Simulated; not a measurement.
# Band extrema and thermoelectric coefficients of NaCl

How do electrons and holes move in NaCl? Find the band edges, their curvature and the transport coefficients against doping.

Main program and level: unnamed code; DFT PBEsol, scalar-relativistic, plane waves, norm-conserving pseudopotentials.

### 1. Set-up

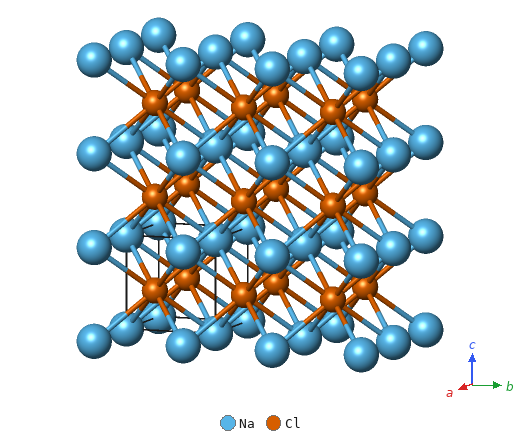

The cell as given, slightly off an axis (sodium blue, chlorine orange). 2×3×3 cells are drawn. Some periodic images of atoms are drawn too.

### 2. A first look on a coarse mesh

A cheap first run: it tells metal from semiconductor and sets the mesh and the occupations of what follows.

Contents of input.yaml:

```yaml
crystal:
  lattice:
    - [3.50219, 0.0, 0.0]
    - [0.0, 3.50219, 0.0]
    - [0.0, 0.0, 3.50219]
  atoms:
    - { symbol: Na, position: [0.0, 0.0, 0.0] }
    - { symbol: Cl, position: [0.5, 0.5, 0.5] }
kpoints:
  mp_grid: { grid: [6, 6, 6] }
hamiltonian:
  xc: pbesol
  pseudopotentials: { kind: nc }
scf:
  occupations: { method: gaussian, width: 0.1 }
output:
  forces: true
  stress: true
  eigenvalues: true
```

On the command line:

```console
$ dft run input.yaml --threads 4 --pin off --max-ram 9216MiB --backend cpu --events-out ev --progress --plain --runs-dir out
```

Numbers of over 12 decimals in the logs are rounded to 6 here.

The log of the run:

```text
Engine: dft, aarch64-unknown-linux-gnu
Pseudopotentials: kind: nc
Pseudopotential: Na, nc, valence charge 9, recommended cutoff 1197.300995 eV (normal), Na.nc.paw (PseudoDojo's, or run here from an input of PseudoDojo's)
Pseudopotential: Cl, nc, valence charge 7, recommended cutoff 789.130201 eV (normal), Cl.nc.paw (PseudoDojo's, or run here from an input of PseudoDojo's)
Functional definition: PBEsol
  exchange = pbesol_x
  correlation = pbesol_c
Crystal: 2 atoms, lattice volume = 42.956 Å³
Basis set: ecut = 1197.300995 eV, 3959 PW (Γ), exchange–correlation on 80×80×80 points (8 copies of the dense FFT grid, shifted against one another)
Bands: 12, of which v1, the nominal top of the filled ones, is band 8 counted from 1 (7 counted from 0)
Symmetry: 48 space group operations
Space group: Pm-3m (ITA 221), of the structure as read, at distance tolerance 3.5e-5 Å
k-points: 20 of 216
Non-local potential: Na, projectors of the file, l = 0: 2, l = 1: 2
Non-local potential: Cl, projectors of the file, l = 0: 2, l = 1: 2, l = 2: 2
Initial density: superposition of atomic densities (chi_scale 0.1, normalization cell, long waves kept (reshape's long-wave potential 0.00 eV rms))
Initial wavefunctions: pseudopotential atomic-orbital guess
Functional: x = pbesol(κ = 0.804, μ = 0.123457), c = pbesol(β = 0.046)
SCF iter   1: F=—  HF=-1691.356487 eV  |F-HF|=—  |Δ(HF+E_count)|=         —  Δρ=8.76e-2  dr2=2.36e0  ethr=3.10e-3  ⟨swp⟩=5.6  Hψ=1670  notcnv=0
preconditioner: auto → none  [insulator: Δε(μ)=2.391 eV  Ē_g=12.278 eV  σ=0.100 eV  W_gap=1.00  n_scr=6 (ndim 8)  ℏωp=16.0 eV  f_vac=0.000  D(μ)=0.00/eV (n_scr^D=0)  ε∞_Penn≈2.7]
SCF iter   2: F=—  HF=-1690.221742 eV  |F-HF|=—  |Δ(HF+E_count)|=    1.13e0  Δρ=1.77e-2  dr2=1.16e-1  ethr=3.10e-3  ⟨swp⟩=3.4  Hψ=727  notcnv=0
SCF iter   3: F=—  HF=-1690.186449 eV  |F-HF|=—  |Δ(HF+E_count)|=   3.53e-2  Δρ=8.73e-3  dr2=1.27e-2  ethr=7.24e-4  ⟨swp⟩=3.0  Hψ=478  notcnv=0
SCF iter   4: F=—  HF=-1690.186221 eV  |F-HF|=—  |Δ(HF+E_count)|=   2.28e-4  Δρ=2.27e-3  dr2=1.07e-3  ethr=7.94e-5  ⟨swp⟩=2.8  Hψ=391  notcnv=0
SCF iter   5: F=—  HF=-1690.186675 eV  |F-HF|=—  |Δ(HF+E_count)|=   4.54e-4  Δρ=2.28e-4  dr2=1.83e-5  ethr=6.71e-6  ⟨swp⟩=2.2  Hψ=324  notcnv=0
SCF iter   6: F=—  HF=-1690.186323 eV  |F-HF|=—  |Δ(HF+E_count)|=   3.51e-4  Δρ=2.72e-5  dr2=4.13e-7  ethr=1.14e-7  ⟨swp⟩=2.0  Hψ=320  notcnv=0
SCF iter   7: F=-1690.186323 eV  HF=-1690.186323 eV  |F-HF|=2.28e-9  |Δ(HF+E_count)|=   4.62e-8  Δρ=3.76e-6  dr2=4.03e-9  ethr=6.25e-10  ⟨swp⟩=7.3  Hψ=1345  notcnv=0
SCF 1 converged in 7 iterations: F = -1690.186323 eV  dr2 = 4.03e-9
SCF converged after 7 iterations
Free energy (F): -1690.186323 eV
Harris-Foulkes:  -1690.186323 eV  (|F-HF|=2.28e-9)
Internal energy: -1690.186323 eV  (E = F + TS)
E sigma→0 (E₀):  -1690.186323 eV
Fermi energy:    4.161238 eV
--- Per-component energies (eV) ---
  E_band       = -229.701591
  E_kinetic    = 908.301643
  E_local      = -1521.308950  (includes V_loc(G=0)·N_el)
  E_nonlocal   = -342.533880
  E_hartree    = 537.018023
  E_xc         = -305.655189
  E_vxc        = -348.197480  (∫ρ·V_xc dr)
  E_ewald      = -966.007972
  E_smearing   = -0.000000  (= −TS)
  E_closure    = -0.000000  (closes the sum)
  Σ components = -1690.186323   (vs F -1690.186323, Δ=0.00e0)
--- Forces (eV/Å), atoms counted from 1 ---
  atom   1  Na    -0.00000000     0.00000000     0.00000000
  atom   2  Cl     0.00000000    -0.00000000    -0.00000000
  max |Σ_I F_I| component: 2.07e-30 eV/Å
--- Stress (GPa, compression-positive) ---
       -1.213923       0.000000       0.000000
        0.000000      -1.213923       0.000000
       -0.000000       0.000000      -1.213923
  P = ⅓ Tr σ = -1.2139 GPa (-12.139 kbar)
--- Band table (eV; the first three rows and the last of 20) ---
  k-point 0: bands = [... 4 lower, -11.1270, 1.7399, 1.7399, 1.7399, 6.0801, 10.6023, 10.6023, 17.7573]
  k-point 1: bands = [... 4 lower, -11.0415, 0.9281, 1.7973, 1.7973, 6.8144, 10.9018, 11.1440, 15.8776]
  k-point 2: bands = [... 4 lower, -10.8607, -0.2634, 1.9169, 1.9169, 8.0849, 11.3669, 11.7382, 14.4131]
  k-point 19: bands = [... 4 lower, -10.2175, 0.3631, 0.3631, 0.3631, 9.1774, 9.1774, 9.1774, 13.9298]
```

Wall time 0.75 s (4 threads of Arm Neoverse V1, shared host); peak memory 0.41 GiB; 2.6 s of CPU time.

A gap read on the k-mesh alone can miss the band edges.

Numbers from this step:

| Item | Value |
| --- | --- |
| free energy | -1690.1863 eV |
| pressure | -1.214 GPa |
| energy per atom | -845.0932 eV |
| volume per atom | 21.48 Å³/atom |
| VBM k | 0, -0.5, -0.5 |
| CBM k | 0, 0, 0 |
| gap on the ground-state mesh | 3.840 eV |
| direct gap on the ground-state mesh | 4.340 eV |

The cell starts stretched (-1.2 GPa), and the mesh shows a gap of 3.84 eV.

### 3. Relaxing the structure

Gaps and masses hang on the geometry, which is therefore relaxed at this level first.

input.yaml, the sections that differ from step 2:

```yaml
scf:
  occupations: { method: gaussian, width: 0.02 }
relax:
  adjacent_minimum: "off"
  f_tol: 0.005
  max_steps: 80
  cell: { stress_tol: 0.05 }
# crystal, kpoints, hamiltonian, output: as in step 2
```

The log of the run:

```text
[...]
Crystal: 2 atoms, lattice volume = 42.956 Å³
Basis set: ecut = 1197.300995 eV, 3959 PW (Γ), exchange–correlation on 80×80×80 points (8 copies of the dense FFT grid, shifted against one another)
Bands: 12, of which v1, the nominal top of the filled ones, is band 8 counted from 1 (7 counted from 0)
Symmetry: 48 space group operations
[...]
k-points: 20 of 216
[...]
SCF iter   1: F=—  HF=-1691.356487 eV  |F-HF|=—  |Δ(HF+E_count)|=         —  Δρ=8.76e-2  dr2=2.36e0  ethr=3.10e-3  ⟨swp⟩=6.0  Hψ=1715  notcnv=0
[...]
SCF iter   7: F=-1690.186323 eV  HF=-1690.186323 eV  |F-HF|=2.27e-9  |Δ(HF+E_count)|=   4.54e-8  Δρ=3.76e-6  dr2=4.03e-9  ethr=6.25e-10  ⟨swp⟩=7.2  Hψ=1314  notcnv=0
SCF 1 converged in 7 iterations: F = -1690.186323 eV  dr2 = 4.03e-9
relax step   1: F+E_penalty+E_count = -1690.18632327 eV  Δ(F+E_penalty+E_count) = +0.000e0 eV  max|allowed force component| = 2.646e-30 eV/Å  Δτ_max = 0.0000 Å  P = -1.214 GPa  Ω = 42.956 Å³  (7 SCF iters, dr2 threshold 1.00e-7 eV, accepted)
Crystal: 2 atoms, lattice volume = 41.814 Å³
Basis set: ecut = 1197.300995 eV, 3887 PW (Γ), exchange–correlation on 80×80×80 points (8 copies of the dense FFT grid, shifted against one another)
[...]
iter 1 solved again at ethr=6.42e-6 eV; its pass at ethr=3.10e-3 eV (dr2=1.03e-3 eV) is discarded
[...]
SCF iter   5: F=-1690.192718 eV  HF=-1690.192718 eV  |F-HF|=1.22e-8  |Δ(HF+E_count)|=   1.95e-8  Δρ=6.83e-6  dr2=1.02e-8  ethr=1.25e-9  ⟨swp⟩=6.5  Hψ=1211  notcnv=0
SCF 2 converged in 5 iterations: F = -1690.192718 eV  dr2 = 1.02e-8
relax step   2: F+E_penalty+E_count = -1690.19271768 eV  Δ(F+E_penalty+E_count) = -6.394e-3 eV  max|allowed force component| = 2.810e-30 eV/Å  Δτ_max = 0.0000 Å  P = -0.559 GPa  Ω = 41.814 Å³  energy of the carried Pulay correction = +1.983e-5 eV  (5 SCF iters, dr2 threshold 2.00e-7 eV, accepted)
Crystal: 2 atoms, lattice volume = 40.888 Å³
[...]
SCF iter   4: F=-1690.194227 eV  HF=-1690.194228 eV  |F-HF|=2.26e-8  |Δ(HF+E_count)|=   2.01e-6  Δρ=1.93e-5  dr2=1.72e-7  ethr=1.25e-9  ⟨swp⟩=5.5  Hψ=1476  notcnv=0
SCF 3 converged in 4 iterations: F = -1690.194227 eV  dr2 = 1.72e-7
relax step   3: F+E_penalty+E_count = -1690.19422750 eV  Δ(F+E_penalty+E_count) = -1.510e-3 eV  max|allowed force component| = 1.627e-30 eV/Å  Δτ_max = 0.0000 Å  P = +0.055 GPa  Ω = 40.888 Å³  energy of the carried Pulay correction = +3.633e-5 eV  (4 SCF iters, dr2 threshold 2.00e-7 eV, accepted)
[...]
relax step   4: F+E_penalty+E_count = -1690.19423968 eV  Δ(F+E_penalty+E_count) = -1.219e-5 eV  max|allowed force component| = 6.163e-31 eV/Å  Δτ_max = 0.0000 Å  P = -0.002 GPa  Ω = 40.969 Å³  energy of the carried Pulay correction = +3.487e-5 eV  (4 SCF iters, dr2 threshold 7.53e-9 eV, accepted)
[...]
SCF iter   5: F=-1690.194193 eV  HF=-1690.194193 eV  |F-HF|=2.27e-12  |Δ(HF+E_count)|=  1.09e-11  Δρ=1.59e-7  dr2=2.13e-12  ethr=1.00e-12  ⟨swp⟩=6.0  Hψ=1022  notcnv=0
SCF 5 converged in 5 iterations: F = -1690.194193 eV  dr2 = 2.13e-12
relax step   5: F+E_penalty+E_count = -1690.19419262 eV  Δ(F+E_penalty+E_count) = +4.706e-5 eV  max|allowed force component| = 8.217e-31 eV/Å  Δτ_max = 0.0000 Å  P = +0.001 GPa  Ω = 40.969 Å³  stress off target by 8.94e-4 GPa  SCF on the basis re-selected at this cell (its energy is not comparable with the rows above)  (5 SCF iters)
basis re-selected at this cell: Δ(F+E_penalty+E_count) = +4.706e-5 eV, ΔP = +0.002 GPa vs the last step (what re-selecting the basis moved, of the pressure what is left beyond the Pulay correction that the steps carried, after the strain that the cell walked since its last selection, with what the two solves' SCF thresholds leave and, on support functions, any second-order correction that the steps lacked; it is no m [...]
SCF converged after 5 iterations
Free energy (F): -1690.194193 eV
[...]
Internal energy: -1690.194193 eV  (E = F + TS)
E sigma→0 (E₀):  -1690.194193 eV
Fermi energy:    4.664741 eV
[...]
--- Stress (GPa, compression-positive) ---
        0.000894       0.000000       0.000000
        0.000000       0.000894       0.000000
        0.000000       0.000000       0.000894
  P = ⅓ Tr σ = 0.0009 GPa (0.009 kbar)
--- Band table (eV; the first three rows and the last of 20) ---
  k-point 0: bands = [... 4 lower, -10.8706, 2.1271, 2.1271, 2.1271, 6.6620, 10.9707, 10.9707, 18.3281]
  k-point 1: bands = [... 4 lower, -10.7740, 1.2561, 2.1884, 2.1884, 7.4167, 11.2780, 11.6017, 16.4925]
  k-point 2: bands = [... 4 lower, -10.5684, -0.0190, 2.3164, 2.3164, 8.6879, 12.0263, 12.1331, 14.9642]
  k-point 19: bands = [... 4 lower, -9.8435, 0.6405, 0.6405, 0.6405, 9.5952, 9.5952, 9.5952, 14.7269]
--- Relaxed structure (4 steps of the walk, 4 accepted, 1 SCFs on fresh bases) ---
  F+E_penalty+E_count = -1690.19419262 eV   max|allowed force component| = 8.217e-31 eV/Å   (the final SCF, on the basis selected at the relaxed cell)
  cell:  # Å, volume = 40.9692 Å³
    - [3.447352, 0, 0]
    - [0, 3.447352, 0]
    - [0, 0, 3.447352]
  atoms:
    - { symbol: Na, position: [0, 0, 0] }
    - { symbol: Cl, position: [0.5, 0.5, 0.5] }
```

Wall time 3.6 s (4 threads); peak memory 0.44 GiB.

Relaxation path:

| step | energy less that of the first step (eV) | largest force component (eV/Å) | pressure (GPa) | volume (Å³) |
| --- | --- | --- | --- | --- |
| 1 | 0.0000 | 0.0000 | -1.21 | 42.96 |
| 2 | -0.0064 | 0.0000 | -0.56 | 41.81 |
| 3 | -0.0079 | 0.0000 | 0.05 | 40.89 |
| 4 | -0.0079 | 0.0000 | 0.00 | 40.97 |
| 5* | -0.0079 | 0.0000 | 0.00 | 40.97 |

Relaxation steps marked * repeat the geometry before them on a plane-wave basis chosen anew for their cell, so energy and pressure can jump there.

Forces are held to the 48 operations that the run works with; a distortion that breaks them can't arise in this run.

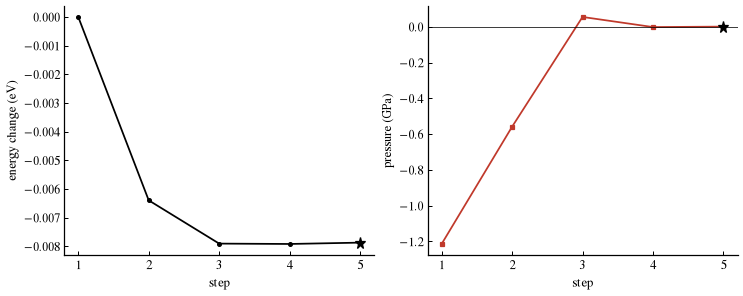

Energy and pressure along the relaxation. Stars mark steps on a basis chosen anew.

```csv
"conventional cell, symmetrised",before,after,change
a (Å),3.502,3.447,-1.6 %
b (Å),3.502,3.447,-1.6 %
c (Å),3.502,3.447,-1.6 %
volume (Å³/atom),21.48,20.48,-4.6 %
```

Final coordinates:

```
Na Cl
1.0
     3.44735    0.00000    0.00000
     0.00000    3.44735    0.00000
     0.00000    0.00000    3.44735
Na Cl
1 1
Direct
  0.00000 0.00000 0.00000
  0.50000 0.50000 0.50000
```

Numbers from this step:

* free energy: -1690.1942 eV
* pressure: 8.94e-4 GPa
* energy per atom: -845.0971 eV
* volume per atom: 20.48 Å³/atom
* gap on the ground-state mesh: 3.995 eV
* direct gap on the ground-state mesh: 4.535 eV

The relaxation ends with a pressure of 0.00 GPa.

### 4. Tighter thresholds

The runs that follow take small differences, which need a base closer to rest than an ordinary relaxation gives.

input.yaml, the sections that differ from step 3:

```yaml
crystal:
  lattice:
    - [3.4473523787, 0.0, 0.0]
    - [0.0, 3.4473523787, 0.0]
    - [0.0, 0.0, 3.4473523787]
  atoms:
    - { symbol: Na, position: [0.0, 0.0, 0.0] }
    - { symbol: Cl, position: [0.5, 0.5, 0.5] }
scf:
  occupations: { method: fixed }
relax:
  adjacent_minimum: "off"
  f_tol: 0.001
  max_steps: 60
  cell: { stress_tol: 0.01 }
# kpoints, hamiltonian, output: as in step 3
```

The log of the run:

```text
[...]
Crystal: 2 atoms, lattice volume = 40.969 Å³
Basis set: ecut = 1197.300995 eV, 3887 PW (Γ), exchange–correlation on 80×80×80 points (8 copies of the dense FFT grid, shifted against one another)
Bands: 12, of which v1, the nominal top of the filled ones, is band 8 counted from 1 (7 counted from 0)
Symmetry: 48 space group operations
[...]
k-points: 20 of 216
[...]
k-point 19: bands = [... 4 lower, -9.8435, 0.6405, 0.6405, 0.6405, 9.5952, 9.5952, 9.5952, 14.7269]
--- Relaxed structure (1 steps of the walk, 1 accepted, 1 SCFs on fresh bases) ---
[...]
cell:  # Å, volume = 40.9692 Å³
    - [3.4473523787, 0.0, 0.0]
    - [0.0, 3.4473523787, 0.0]
    - [0.0, 0.0, 3.4473523787]
  atoms:
    - { symbol: Na, position: [0.0, 0.0, 0.0] }
    - { symbol: Cl, position: [0.5, 0.5, 0.5] }
[key lines of the parts left out:]
SCF converged after 5 iterations
Free energy (F): -1690.194193 eV
Fermi energy:    2.667335 eV
P = ⅓ Tr σ = 0.0009 GPa (0.009 kbar)
```

Wall time 1.6 s (4 threads); peak memory 0.43 GiB; 5.7 s of CPU time.

Little changed from the start: no atom moved by 0.005 Å and no cell edge by 0.1 %.

Numbers from this step:

| Item | Value |
| --- | --- |
| pressure | 8.92e-4 GPa |

### 5. Bands over the whole zone

A mesh of 14×14×14 points at fixed density shows where the extrema lie and feeds the interpolation.

input.yaml, the sections that differ from step 4:

```yaml
kpoints:
  mp_grid: { grid: [6, 6, 6] }
  band_path:
    path:
      - [[0.0, 0.0, 0.0], [0.0, 0.5, 0.0], [0.5, 0.5, 0.0], [0.0, 0.0, 0.0], [0.5, 0.5, 0.5], [0.0, 0.5, 0.0]]
      - [[0.5, 0.5, 0.5], [0.5, 0.5, 0.0]]
    npoints: 8
scf:
  occupations: { method: gaussian, width: 0.01 }
  n_extra_bands: 8
output:
  eigenvalues: true
  boltztrap: { nscf_kmesh: [14, 14, 14] }
checkpoint:
  read: start.run
  write: ck
  compress: false
  write_wavefunctions: false
  write_every: 100000
# crystal, hamiltonian: as in step 4
# relax: removed
```

The log of the run:

```text
Warning: checkpoint.read: basis.xc_grid differs: saved 2, current 1 (points along each axis for each point of the dense box; where the key is left out runs that use forces, runs that use the stress, dielectric runs by a finite field, finite-displacement phonons, runs of phonons.displacement_patterns under a GGA or a meta-GGA, phonons by method: dfpt, dielectric runs by the response, runs on support functions, runs on [...]
[...]
Crystal: 2 atoms, lattice volume = 40.969 Å³
Basis set: ecut = 1197.300995 eV, 3887 PW (Γ)
Bands: 16, of which v1, the nominal top of the filled ones, is band 8 counted from 1 (7 counted from 0)
Symmetry: 48 space group operations
[...]
k-points: 20 of 216
[...]
SCF iter   2: F=-1690.194528 eV  HF=-1690.194528 eV  |F-HF|=5.91e-12  |Δ(HF+E_count)|=   1.23e-9  Δρ=1.61e-6  dr2=6.18e-11  ethr=3.64e-12  ⟨swp⟩=5.0  Hψ=1033  notcnv=0
SCF 1 converged in 2 iterations: F = -1690.194528 eV  dr2 = 6.18e-11
NSCF: frozen V_eff on 50 k-points
[...]
SCF converged after 2 iterations
Free energy (F): -1690.194528 eV
[...]
Internal energy: -1690.194528 eV  (E = F + TS)
E sigma→0 (E₀):  -1690.194528 eV
Fermi energy:    4.664710 eV
[...]
--- Band table (eV; the first three rows and the last of 20) ---
  k-point 0: bands = [... 4 lower, -10.8706, 2.1271, 2.1271, 2.1271, 6.6621, 10.9707, 10.9707, 18.3281, ... 4 higher]
  k-point 1: bands = [... 4 lower, -10.7740, 1.2561, 2.1884, 2.1884, 7.4168, 11.2780, 11.6017, 16.4925, ... 4 higher]
  k-point 2: bands = [... 4 lower, -10.5684, -0.0190, 2.3164, 2.3164, 8.6879, 12.0263, 12.1331, 14.9642, ... 4 higher]
  k-point 19: bands = [... 4 lower, -9.8435, 0.6405, 0.6405, 0.6405, 9.5952, 9.5952, 9.5952, 14.7269, ... 4 higher]
```

The job ended after 3.6 s (4 threads; peak memory 0.48 GiB).

This step gave:

```yaml
free_energy: -1690.1945 eV
energy_per_atom: -845.0973 eV
```

The electronic bands at the labelled points (eV, zero at the Fermi level of the run; v1 is the highest filled band, c1 the lowest empty one):

| point | v3 | v2 | v1 | c1 | c2 | c3 |
| --- | --- | --- | --- | --- | --- | --- |
| Γ | -2.54 | -2.54 | -2.54 | 2.00 | 6.31 | 6.31 |
| X | -5.21 | -2.28 | -2.28 | 4.88 | 6.82 | 8.23 |
| M | -4.47 | -4.47 | -2.00 | 3.40 | 7.77 | 9.18 |
| Γ | -2.54 | -2.54 | -2.54 | 2.00 | 6.31 | 6.31 |
| R | -4.02 | -4.02 | -4.02 | 4.93 | 4.93 | 4.93 |
| X | -5.21 | -2.28 | -2.28 | 4.88 | 6.82 | 8.23 |
| jump to R | -4.02 | -4.02 | -4.02 | 4.93 | 4.93 | 4.93 |
| M | -4.47 | -4.47 | -2.00 | 3.40 | 7.77 | 9.18 |

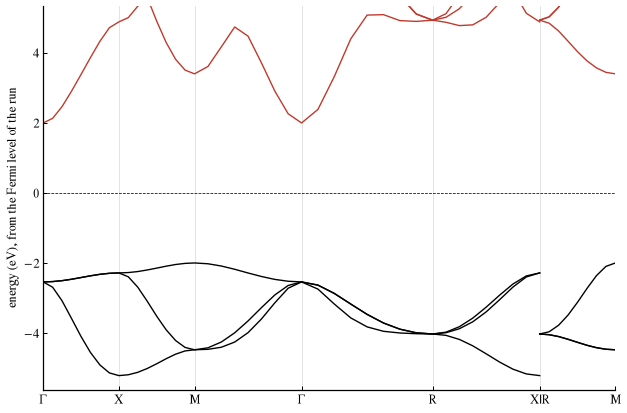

Electronic bands along the path; lines of filled and empty bands in two colours.

On this path the gap is indirect, 3.99 eV, with the valence top at M and the conduction bottom at Γ. The least direct gap is 4.54 eV.

(Part 1 of 2 ends here.)

[Launcher and loader lines and one remark on files are left out of these logs.]

[Logs are printed without paths, hosts, clocks, repeated set-up lines and the standing remarks that a program may print on its own settings, such as how far it seeks lower states.]

[Hosts, paths, dates, database ids (printed as entryN), source tags and the programs' standing remarks are cut or masked in the printed files.]
